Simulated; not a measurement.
**Single-point calculation of C₁₂H₁₀N₂O₂Ta (charge −1)**

- system: C₁₂H₁₀N₂O₂Ta (TaCp2(NCO)2), charge −1, multiplicity 3
- method: UKS PBE0-D4/def2-TZVP

The geometry comes from this level: PBE-D4/def2-SVP.

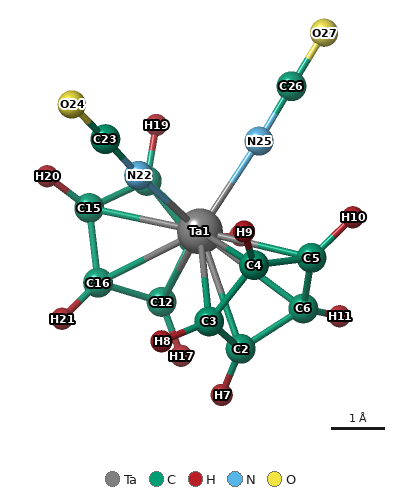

*The input geometry (ball-and-stick view, seen at a tilt; atoms are numbered from 1 in the order of the input). Sticks mark near contacts.*

Bond lengths as drawn: C–C 1.42 to 1.44 Å, C–H 1.09 to 1.10 Å, C–N 1.21 Å, C–O 1.19 Å, C–Ta 2.39 to 2.50 Å and N–Ta 2.05 Å.

## Input
```yaml
crystal:
  periodic: [false, false, false]
  atoms:
    - {symbol: Ta, position_ang: [0.069625, 0.011518, 0.002510]}
    - {symbol: C, position_ang: [-1.833073, -0.052756, 1.457710]}
    - {symbol: C, position_ang: [-1.004815, 1.034623, 1.888912]}
    - {symbol: C, position_ang: [0.201104, 0.461065, 2.419235]}
    - {symbol: C, position_ang: [0.115378, -0.949143, 2.306713]}
    - {symbol: C, position_ang: [-1.128064, -1.283947, 1.692796]}
    - {symbol: H, position_ang: [-2.855019, 0.040572, 1.077743]}
    - {symbol: H, position_ang: [-1.258771, 2.100438, 1.869201]}
    - {symbol: H, position_ang: [1.063335, 1.020106, 2.798074]}
    - {symbol: H, position_ang: [0.906199, -1.658348, 2.573583]}
    - {symbol: H, position_ang: [-1.490222, -2.295818, 1.475727]}
    - {symbol: C, position_ang: [-1.817657, -0.254965, -1.445327]}
    - {symbol: C, position_ang: [-0.822773, -1.194648, -1.873085]}
    - {symbol: C, position_ang: [0.269229, -0.434795, -2.414695]}
    - {symbol: C, position_ang: [-0.045890, 0.942706, -2.310508]}
    - {symbol: C, position_ang: [-1.325467, 1.073676, -1.691438]}
    - {symbol: H, position_ang: [-2.809318, -0.512321, -1.060891]}
    - {symbol: H, position_ang: [-0.897888, -2.287620, -1.845603]}
    - {symbol: H, position_ang: [1.210193, -0.847191, -2.794225]}
    - {symbol: H, position_ang: [0.616525, 1.770011, -2.587230]}
    - {symbol: H, position_ang: [-1.848942, 2.013858, -1.481231]}
    - {symbol: N, position_ang: [1.414545, 1.559395, 0.051125]}
    - {symbol: C, position_ang: [2.267320, 2.418561, 0.090755]}
    - {symbol: O, position_ang: [3.089547, 3.282239, 0.129348]}
    - {symbol: N, position_ang: [1.673366, -1.266445, -0.049194]}
    - {symbol: C, position_ang: [2.646447, -1.984666, -0.110950]}
    - {symbol: O, position_ang: [3.595095, -2.706096, -0.169036]}
basis:
  gaussian: {orbitals: def2-TZVP, fitting: {mean_field: def2-universal-jkfit}}
total_charge: -1
magnetization: {spin_polarized: true, initial_magnetization: 2}
hamiltonian: {xc: pbe0, dispersion: d4}
scf: {omitted_lower_state_checks: [starts]}
output: {orbitals: {seedname: orbitals}}
```

Machine: 2 CPU threads, shared host.

Command:
```bash
dft run in.yaml --threads 2 --pin off --events-out ev --progress --plain --max-ram 22528MiB --backend cuda --devices 0, --max-vram 18GiB
```

## Output
```
Functional definition: PBE0
  name "PBE0"
  cite "Adamo & Barone, J. Chem. Phys. 110, 6158 (1999) doi:10.1063/1.478522"
  cite "Perdew, Burke & Ernzerhof, Phys. Rev. Lett. 77, 3865 (1996) doi:10.1103/PhysRevLett.77.3865"
  parent pbe
  parameter a = 0.25
  parameter kappa = 0.804
  parameter beta = 0.06672455060314922
  exchange = (1 - a)*pbe_x(kappa = kappa, mu = beta*pi^2/3) + a*exact_x
  correlation = pbe_c(beta = beta)
these checks for a lower state are left out or cut short: starts
1615 factors; integrals over basis functions are off by at most 8.7e-1 eV
mean field evaluation 1: about -21192.2099 eV, gradient 7.8e1 eV
mean field evaluation 2: about -21099.3782 eV, gradient 1.7e2 eV
mean field evaluation 4: about -21214.9809 eV, gradient 3.4e1 eV
mean field evaluation 8: about -21219.9802 eV, gradient 4.7e-1 eV
mean field evaluation 16: about -21219.9947 eV, gradient 2.3e-1 eV
mean field evaluation 32: about -21220.0093 eV, gradient 9.2e-6 eV
mean field -21220.00932612 eV, -779.8209592961 hartree, gradient 5.1e-6 eV, S^2 2.010631; 0 other end points of the search recorded, 0 dependent functions left out
reference -21220.00937324 eV, -779.8209610275 hartree; 64, 62 occupied and 532, 534 virtual orbitals, 1615 factors
Total energy: -21220.93641365 eV, -779.8550291343 hartree
Checks for a lower state left out: starts
```

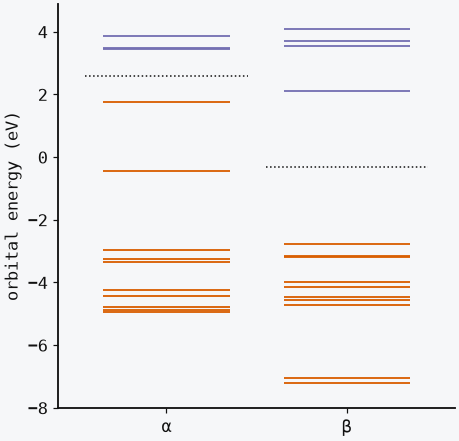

*Orbital energies near the frontier for α and β spins; the dotted line parts filled from empty levels, and levels within 0.02 eV of each other stand side by side.*

α: highest filled 1.75 eV, lowest empty 3.44 eV, 1.69 eV apart; β: highest filled −2.77 eV, lowest empty 2.11 eV, 4.88 eV apart.

## Summary

| quantity | value |
| --- | --- |
| outcome | converged |
| total energy | −21220.9364 eV |
| mean-field energy | −21220.0094 eV |
| dispersion energy | −0.9270 eV |
| ⟨S²⟩ | 2.011 |
| SCF solution under orbital rotations | stable |
| HOMO (either spin) | 1.75 eV |
| LUMO (either spin) | 2.11 eV |
| wall time | 9 s (CPU time 11 s) |
| peak memory | 1.3 GiB |

## Remarks

The highest filled orbital lies above zero: either the extra electron isn't bound at this level, or the self-interaction error of the functional lifts the level.

Hardware used: one NVIDIA H100 GPU, with 2 threads of AMD EPYC 7R13. The machine and GPU were shared, and the program was a development build.
